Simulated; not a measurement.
# Heat capacity of YAs from its phonons

YAs, cubic, space group Fm3̄m (No. 225), with a = 5.748 Å. The phonons behind the curve were computed with PBEsol by density-functional perturbation theory on 3 × 3 × 3 wavevectors (a plane-wave cutoff of 420 eV and 12 × 12 × 12 k-points), at the computed lattice constants.

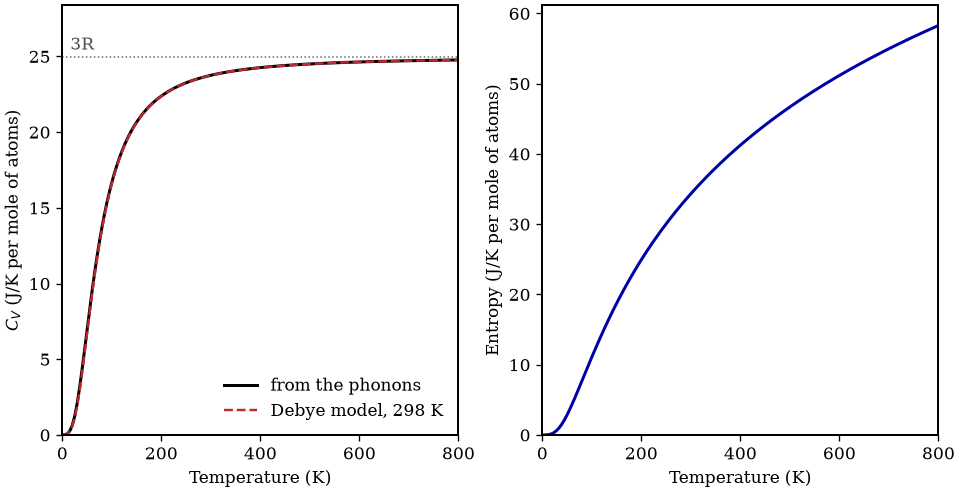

At 300 K the heat capacity is 23.8 J/K per mole of atoms, 95 % of the classical 3R = 24.9. It passes half of the classical value at 73 K. The highest phonon frequency is 224 cm⁻¹, which corresponds to 322 K: far below that temperature the stiffest modes are hardly excited. The dashed line is a Debye model with 298 K, taken from the second moment of the spectrum. It departs most near 45 K, where it is 0.3 J/K lower than the sum over the computed modes. The vibrational entropy at 300 K is 34.3 J/K per mole of atoms. The calculation is harmonic and at constant volume, so a measured heat capacity at constant pressure lies somewhat higher at high temperature.

Measured cost: 98 s on 2 threads of AMD EPYC 9R45 (Zen 5), shared host (DFPT phonons, PBEsol, YAs, 2 atoms, k-mesh 12×12×12, cutoff 420 eV, q-mesh 3×3×3).
